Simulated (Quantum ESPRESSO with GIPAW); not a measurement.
# ⁸⁹Y powder pattern of Y₂Ti₂O₇ at rest

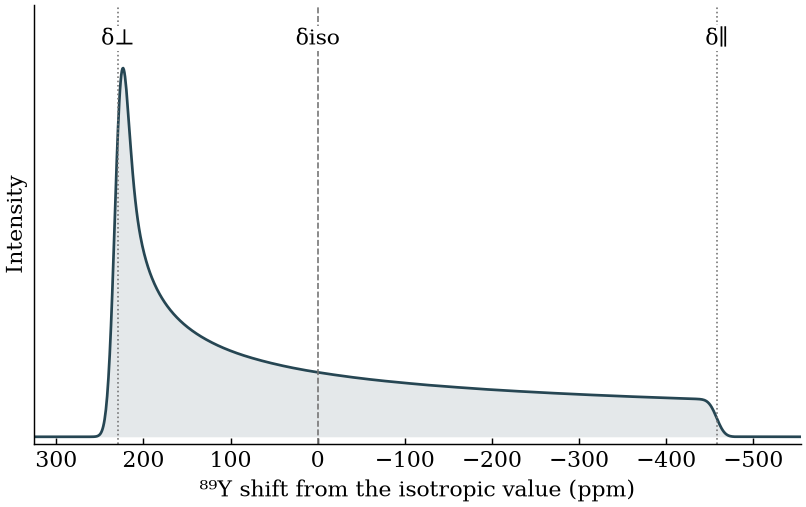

Y₂Ti₂O₇, cubic, space group Fd3̄m (No. 227). Shieldings were computed by the GIPAW method with PBEsol in Quantum ESPRESSO, after atoms and cell had been relaxed. The plot shows what the Y site would give in a powder that doesn't spin, from the shielding tensor alone; couplings to other nuclei are left out, and 17 ppm of broadening is added. No reference line is used, so all values count from the isotropic shift.

Each Y atom has eight O at 2.18 to 2.46 Å. Two of the three principal shifts coincide, so the pattern has one high edge at δ⊥ = 229.0 ppm, where the field lies across the unique axis, and runs out at δ∥ = −458.0 ppm, where it lies along it. Far more crystallites have the axis across the field than along it, which is why the edge at δ⊥ is the high one. The span is 687.0 ppm and the skew 1.00. Fast spinning at the magic angle would gather all this into one line at zero, the mean of the three.

The run (Quantum ESPRESSO's gipaw.x, NMR shieldings, PBEsol, Y2Ti2O7, 22 atoms, k-mesh 4×4×4, cutoff 60 Ry) took 73 min on 4 MPI ranks of Arm Neoverse V2, shared host. The earlier runs whose files it reads are not counted.

[This study's Quantum ESPRESSO runs used a patched development version (8.0dev).]
